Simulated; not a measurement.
# LiF (Fm-3m): how ε∞ follows the gap

The empty bands of LiF (Fm-3m) are shifted up rigidly by Δ, and ε∞ is computed for each shift.

It takes space group Fm-3m (No. 225, cubic). Conventional cell: a = 4.028 Å, b = 4.028 Å, c = 4.028 Å, α = 90.00°, β = 90.00°, γ = 90.00°. F on site b is surrounded by 6 Li at 2.01 Å. Li on site a is surrounded by 6 F at 2.01 Å.

Method: PBE, independent particles, k-mesh 10×10×10 with interpolation inside its cells, Gaussian parameter 0.1 eV.

Launch of the response step: `dft run input.yaml --threads 4 --pin off --max-ram 8192MiB --backend cpu --events-out ev --progress --plain --runs-dir out`. The series took 11 s in all, on 4 threads of Intel(R) Xeon(R) Platinum 8488C (Sapphire Rapids), with other jobs on the host.

```tsv
Δ (eV)	ε∞
0.00	?
0.40	2.061
0.80	2.037
1.20	2.014
1.60	1.993
2.00	1.972
```

With one effective transition at E₀ and fixed dipole strength, ε∞ − 1 = A/(E₀ + Δ), so 1/(ε∞ − 1) is linear in Δ.

Working, on the rows shown:

| x = Δ (eV) | y = 1/(ε∞ − 1) |
| --- | --- |
| 0.4 | 0.942507 |
| 0.8 | 0.96432 |
| 1.2 | 0.986193 |
| 1.6 | 1.00705 |
| 2 | 1.02881 |

Means: x̄ = 1.2, ȳ = 0.98578. Σ(x − x̄)(y − ȳ) = 0.08613, Σ(x − x̄)² = 1.6. Slope = 0.08613 / 1.6 = 0.05383; intercept = ȳ − slope · x̄ = 0.92118. Turned back into ε∞, the line misses the rows shown by at most 0.00043.

Q: Fill in the last column of the withheld row.

A: At x = 0 the line gives y = 0.92118, that is 2.086. The run gave 2.087, so the extrapolation is off by 0.0014, 1.2 % of the range in the table.

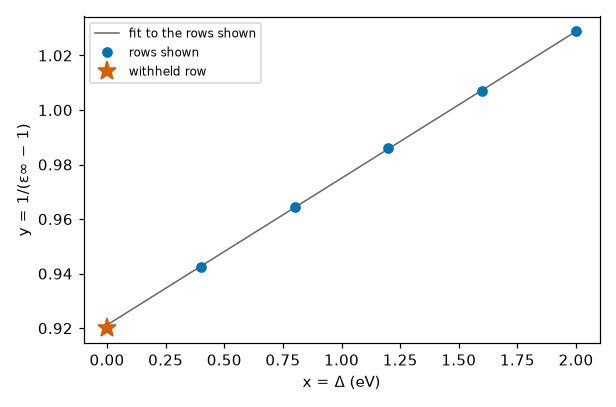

Refitted with all rows, the slope is 0.05427 and the intercept 0.92054. These give E₀ = intercept/slope = 17.0 eV, far above the least direct gap of 9.09 eV: most of the screening comes from transitions well over the edge. Over the first step ε∞ falls by 3 % per eV. Excitons are left out and so are local fields; PBE gaps are as a rule too small.

[Logs are printed without paths, hosts, clocks, repeated set-up lines and the standing remarks that a program may print on its own settings, such as how far it seeks lower states.]
